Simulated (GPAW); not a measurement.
## A GW run on CsSnBr3 (Pm-3m) in GPAW, with inputs changed

Aim: change inputs of a GW run on CsSnBr3 (Pm-3m) and see what moves.

Method: PBE and many-body steps on it, plane waves, in GPAW 26.7.0.

### 1. Starting point

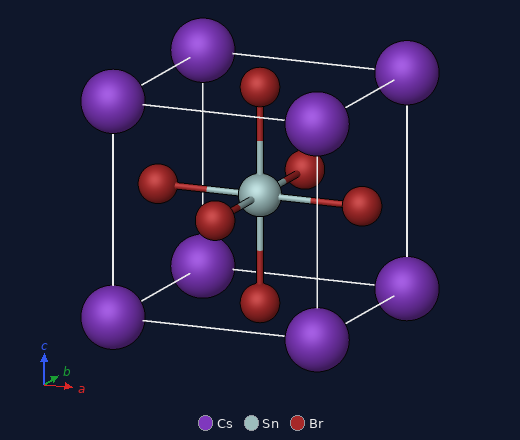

The starting structure, seen slightly off an axis (caesium purple, tin teal, bromine red). Some periodic images of atoms are drawn too.

Coordinates:

```cif
data_structure
_symmetry_space_group_name_H-M 'Pm-3m'
_symmetry_Int_Tables_number 221
_cell_length_a 5.8390
_cell_length_b 5.8390
_cell_length_c 5.8390
_cell_angle_alpha 90.000
_cell_angle_beta 90.000
_cell_angle_gamma 90.000
_cell_volume 199.07
loop_
_atom_site_label
_atom_site_type_symbol
_atom_site_symmetry_multiplicity
_atom_site_Wyckoff_symbol
_atom_site_fract_x
_atom_site_fract_y
_atom_site_fract_z
_atom_site_occupancy
Cs1 Cs 1 a 0.00000 0.00000 0.00000 1
Sn1 Sn 1 b 0.50000 0.50000 0.50000 1
Br1 Br 3 c 0.50000 0.00000 0.50000 1
```

The cell and positions are those that the Materials Project relaxed with its own functionals (PBE, PBE+U or r2SCAN), kept fixed. Spin-orbit coupling is left out unless a step names it.

### 2. Base

This step: GPAW 26.7.0; G0W0 on PBE, plane waves, PAW.

G0W0 replaces the xc potential by the self-energy, built once from these orbitals. Only a window of levels is corrected, while the sums run over the empty bands that the input names.

Input file run.py:

```python
import json
import numpy as np
from gpaw.mpi import world
from gpaw.response.g0w0 import G0W0

gw = G0W0('full.gpw',
    filename='gw',
    kpts=[0, 9],
    bands=(20, 24),
    ecut=48,
    nbands=150,
    integrate_gamma='WS',
    ppa=True)
gw.calculate()
res = {mode: {k: v for k, v in r.items() if k != 'sigma_eskwn'}
       for mode, r in gw.all_results.items()}

if world.rank == 0:
    with open('result.json', 'w') as f:
        json.dump(res, f, default=lambda x: x.tolist())
```

On the command line:

```
mpirun -n 4 gpaw python run.py
```

Numbers of over 12 decimals in the logs are rounded to 6 here.

The program printed:

```text
Using integrator: PointIntegrator
FrequencyGridDescriptor(from 0.000+0.000j to 0.000+27.211j eV, 2 points)
Nonperiodic BCs:  [False False False]
Using integrator: PointIntegrator
FrequencyGridDescriptor(from 0.000+0.000j to 0.000+27.211j eV, 2 points)
Nonperiodic BCs:  [False False False]
  ___  _ _ _
 |   || | | |
 | | || | | |
 |__ ||_____|
 |___|

BZ k-points: Symmetries present (total): 48

  [... matrices ...]
64 k-points: 4 x 4 x 4 Monkhorst-Pack grid + [1/8,1/8,1/8]
10 k-points in the irreducible part of the Brillouin zone
       k-points in crystal coordinates                weights
   0:     0.00000000    0.00000000    0.00000000          1/64
   1:     0.25000000    0.00000000    0.00000000          6/64
   2:     0.25000000    0.25000000    0.00000000         12/64
   3:     0.25000000    0.25000000    0.25000000          8/64
   4:     0.50000000    0.00000000    0.00000000          3/64
   5:     0.50000000    0.25000000    0.00000000         12/64
   6:     0.50000000    0.25000000    0.25000000         12/64
   7:     0.50000000    0.50000000    0.00000000          3/64
   8:     0.50000000    0.50000000    0.25000000          6/64
   9:     0.50000000    0.50000000    0.50000000          1/64

Distributing spins, k-points and bands (1 x 2 x 4) over 4 processes
Number of blocks: 1

Quasi particle states:
k-points (IBZ indices): [0, 9]
Band range: (20, 24)
  [... matrices ...]
Computational parameters:
Plane wave cut-off: 48 eV
Number of bands: 150
Coulomb cutoff: None
Broadening: 0.1 eV

fxc modes: GW
Kernel: RPA
Using Godby-Needs plasmon-pole approximation:
  Fitting energy: i*E0, E0 = 1.000 Hartree
Summing all q:

Calculating screened Coulomb potential
No Coulomb truncation
FrequencyGridDescriptor(from 0.000+0.000j to 0.000+27.211j eV, 2 points)
Removing empty qpoint cache files...

Calculating chi0 body with:
    Ground state adapter containing:
    Number of spins: 1
    Number of kpoints: 64
    Number of irreducible kpoints: 10
    Number of completely occupied states: 22
    Number of partially occupied states: 22
    Occupied states memory: 9.063720703125 M / cpu

    Linear response parametrization:
    q_c: [0.0, 0.0, 0.0]
    Number of frequency points: 2
    Planewave cutoff: 48.0
    Number of bands: 150
    Number of planewaves: 147
    Broadening (eta): 1e-06
    comm.size: 4
    kncomm.size: 4
    blockcomm.size: 1

    Memory estimate of potentially large arrays:
        chi0_wGG: 0.659454 M / cpu
Integrating chi0 body.

Symmetries of q_c:
    Direct symmetries (Uq -> q): 48
    Indirect symmetries (TUq -> q): 0
In total 48 allowed symmetries.

  [... matrices ...]
10 groups of equivalent kpoints. 84.375% reduction.

Integral kind: response function
Integrating chi0 head and wings.

Symmetries of q_c:
    Direct symmetries (Uq -> q): 48
    Indirect symmetries (TUq -> q): 0
In total 48 allowed symmetries.

  [... matrices ...]
10 groups of equivalent kpoints. 84.375% reduction.

Integral kind: response function wings

Calculating chi0 body with:
    Ground state adapter containing:
    Number of spins: 1
    Number of kpoints: 64
    Number of irreducible kpoints: 10
    Number of completely occupied states: 22
    Number of partially occupied states: 22
    Occupied states memory: 9.063720703125 M / cpu

    Linear response parametrization:
[... the further q-points ...]

Results:
f:      Occupation numbers
eps:     KS-eigenvalues [eV]
vxc:     KS vxc [eV]
exx:     Exact exchange [eV]
sigma:   Self-energies [eV]
dsigma:  Self-energy derivatives
Z:       Renormalization factors
qp:      QP-energies [eV]

k-point 0 (0): (0.000, 0.000, 0.000)                GW
band       f     eps     vxc     exx   sigma  dsigma       Z      qp
                                                                   GW
  20   1.000   0.483 -15.460 -19.256   2.960  -0.286   0.778  -0.167
  21   1.000   0.483 -15.460 -19.256   2.960  -0.286   0.778  -0.167
  22   0.000   5.605  -7.272  -3.760  -3.258  -0.189   0.841   5.818
  23   0.000   6.643  -7.074  -3.428  -3.171  -0.185   0.844   7.044

k-point 1 (9): (0.500, 0.500, 0.500)                GW
band       f     eps     vxc     exx   sigma  dsigma       Z      qp
                                                                   GW
  20   1.000   0.852 -15.808 -19.580   2.955  -0.280   0.781   0.214
  21   1.000   3.360 -17.325 -17.963   0.974  -0.252   0.799   3.628
  22   0.000   3.842 -11.559  -8.019  -2.902  -0.244   0.804   4.355
  23   0.000   3.842 -11.559  -8.019  -2.902  -0.244   0.804   4.355
```

Run time: 2 min. Hardware: 4 MPI ranks of Arm Neoverse V1, shared host; peak memory 2.7 GiB; 8 min of CPU time.

Numbers from this step:

- G0W0 gap on the points computed: 0.7263 eV
- least direct G0W0 gap on the computed points: 0.7263 eV
- Z at the valence top: 0.7986
- Z at the conduction bottom: 0.8039
- starting gap on the mesh: 0.4823 eV
- k of the valence top: 0.5, 0.5, 0.5
- k of the conduction bottom: 0.5, 0.5, 0.5

The gap on the mesh goes from 0.48 eV to 0.73 eV, a correction of +0.24 eV.

### 3. Point off the mesh

Changes to run.py since step 2:

```diff
@@ -7,6 +7,6 @@
     filename='gw',
-    kpts=[0, 9],
+    kpts=[[0.137, 0.291, 0]],
     bands=(20, 24),
-    ecut=48,
-    nbands=150,
+    ecut=64,
+    nbands=231,
     integrate_gamma='WS',
```

On the command line:

```
mpirun -n 4 gpaw python run.py
```

The program printed:

```text

--- the script ended with ---
ValueError: Could not find k-point: [0.137, 0.291, 0]
```

Wall time 12 s (4 MPI ranks); peak memory 0.74 GiB.

The run stopped with an error after 12 s.

The program's words: ValueError: Could not find k-point: [0.137, 0.291, 0]

The fault put into this input: point off the mesh.

### 4. The runs together

Times are wall times on 4 MPI ranks of Arm Neoverse V1, shared host, good to a factor of about two.

| run | mesh | bands | screening cutoff (eV) | DFT gap (eV) | gap on the mesh (eV) | direct (eV) | time |
| --- | --- | --- | --- | --- | --- | --- | --- |
| base | 4×4×4 | 150 | 48 | 0.482 | 0.726 | 0.726 | 2 min |

### 5. Summary of results

```
base         : 0.726 eV
known limits : not at the basis limit; no spin-orbit coupling; coarse k mesh
```

What this shows: Bands and cutoff are finite, so the gap is not at the basis limit. The miss can reach some tenths of an eV and take either sign; the mesh is an error of its own. These stock PAW sets were not made for GW; the filled d or f shell of Br lies in the frozen core, which bears on start and correction. In the G0W0 run levels were corrected at 2 k points alone, so a gap called «on the mesh» is the least over those, and an edge elsewhere would be missed. The 4×4×4 mesh is coarse for this cell, which bears on the long-range parts of exchange and screening. This is the ideal cubic cell; many perovskites, halides above all, are cubic only on average, and local tilts or off-centring can widen the gap. The many-body steps are scalar-relativistic: spin-orbit coupling is not in them.

[Paths, hosts, dates, memory and timing lines, banners, echoed tables and standing remarks are left out of the program output.]

[Logs are printed without paths, hosts, clocks, repeated set-up lines and the standing remarks that a program may print on its own settings, such as how far it seeks lower states.]

[Runs of the session that timed out or met a known fault of the program may be left out.]

[Hosts, paths, dates, database ids (printed as entryN), source tags and the programs' standing remarks are cut or masked in the printed files.]
